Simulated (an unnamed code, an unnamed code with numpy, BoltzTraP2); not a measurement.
# BAs: Seebeck coefficient, 900 K against p-type doping, fitted and tested on a withheld row

System: BAs, 1 B and 1 As in the cell, space group F-43m. Cell as run: a = 3.378, b = 3.378, c = 3.378 Å, angles 60.0, 60.0, 60.0°, 2 atoms. From the study “BAs: band edges, effective masses and transport”.

Method: DFT LDA, scalar-relativistic, plane waves, PAW (unnamed code). Settings shared by all rows: cutoff 420 eV, Gaussian occupations. The valence top is 3-fold degenerate, so holes have several branches whose masses depend on direction. Spin–orbit coupling, left out here, would split a branch off, which lowers the hole density of states and the p-type Seebeck coefficient. Semilocal functionals usually give gaps that are too small, and light masses that are too light along with them. Spin–orbit coupling is left out, which can shift and split bands of the heavier elements. The cell is held at the given size, where this functional leaves a pressure of -3.9 GPa; gaps, masses and elastic constants belong to that cell.

Boltzmann transport in rigid bands with a constant relaxation time, without phonon drag. Mean of the diagonal.

The table, with one value held back:

| p-type doping (cm⁻³) | Seebeck coefficient, 900 K (μV/K) |
| --- | --- |
| 1.000e17 | 339.1 |
| 1.000e18 | 622.1 |
| 3.000e18 | 544.2 |
| 1.000e19 | 442.7 |
| 3.000e19 | ? |
| 1.000e20 | 248.4 |
| 3.000e20 | 162.5 |
| 1.000e21 | 88.4 |

Q: Fit the rows given and predict the Seebeck coefficient, 900 K at p-type doping = 3.000e19 cm⁻³.

**Law.** For a non-degenerate semiconductor the Seebeck coefficient moves by (k/e) ln 10 = 198 μV/K for each decade of carriers, a straight line in log10 n. Only rows with |S| over 200 μV/K (a picked bound, near the onset of degeneracy) and past any maximum of |S| are used. In symbols, S = c0 + c1 log10 n, with Seebeck coefficient, 900 K in μV/K.

**Fit.** Least squares on 3 rows: the means are 19.159 for log10 n and 411.767 for the value; the sums about the means are Sxx = 1.19769 and Sxy = -232.629. So c1 = Sxy/Sxx = -194.232 and c0 = 411.767 − c1 × 19.159 = 4133.06.

| p-type doping (cm⁻³) | log10 n | computed | fit | computed − fit |
| --- | --- | --- | --- | --- |
| 3.000e18 | 18.477 | 544.2 | 544.24 | -0.04 |
| 1.000e19 | 19 | 442.7 | 442.65 | 0.05 |
| 1.000e20 | 20 | 248.4 | 248.42 | -0.02 |

The slope is -194 μV/K a decade, 98 % of the non-degenerate 198.

**Prediction.** At p-type doping = 3.000e19 cm⁻³, log10 n = 19.477, so the law predicts 350.00 μV/K. The computed value is 349.1 μV/K, 0.90 below the prediction (0.3 % of it). The row lies between fitted rows, so this is an interpolation.

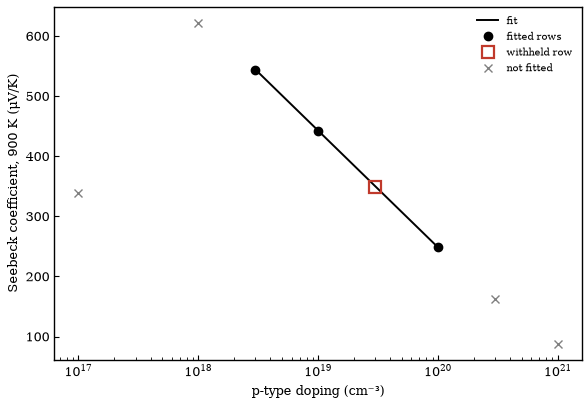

The rows, the fitted law and the withheld row.

Measured cost of this study's runs, whether or not they are used above (unnamed code, LDA, BAs, 2 atoms, cutoff 420 eV), all on 4 threads of Intel Xeon Platinum 8488C (Sapphire Rapids), shared host:

| run | k-mesh | dense mesh | runs | wall time |
| --- | --- | --- | --- | --- |
| SCF | 6×6×6 | – | 1 | 0.3 s |
| SCF | 10×10×10 | – | 2 | 0.45 to 0.55 s each |
| SCF, dense-mesh levels and bands, from a saved state | 10×10×10 | 24×24×24 | 1 | 2.2 s |
| SCF and states at listed k-points, from a saved state | 10×10×10 | – | 3 | 0.64 to 1.7 s each |

[Hosts, paths, dates, database ids (printed as entryN), source tags and the programs' standing remarks are cut or masked in the printed files.]
